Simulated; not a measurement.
# Neighbours in SnSb, shell by shell

Stistaite (SnSb), trigonal, space group R3̄m (No. 166), a = 4.412 Å and c = 10.833 Å. This is the relaxed structure, by RPBE.

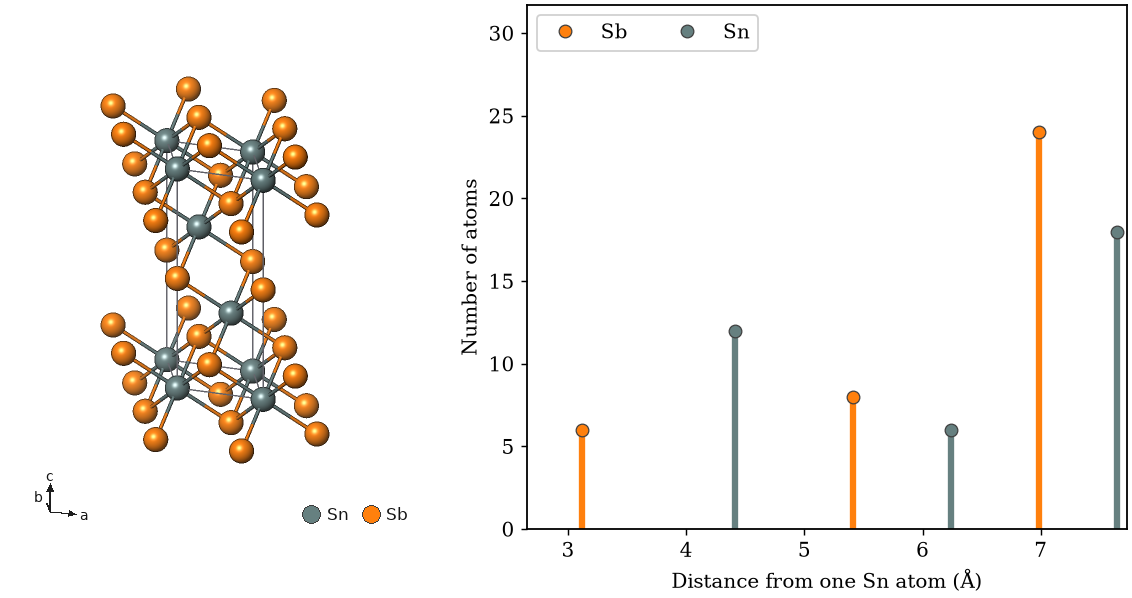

Counting outward from one Sn, the atoms come in shells: 6 Sb at 3.12 Å, 12 Sn at 4.42 Å, 8 Sb at 5.41 Å and 6 Sn at 6.24 Å. A pair distribution function has its peaks at these distances, each broadened by the atoms' motion. The nearest other Sn atoms lie 4.42 Å away, 1.41 times as far as the first shell.

```
distance (Å)  element  atoms
       3.122       Sb      6
       4.416       Sn     12
       5.408       Sb      8
       6.245       Sn      6
       6.982       Sb     24
       7.645       Sn     18
```

Measured cost: 12 s on 4 threads of Arm Neoverse V2, shared host (cell relaxation, RPBE, SnSb, 2 atoms, k-mesh 12×12×12, cutoff 420 eV).
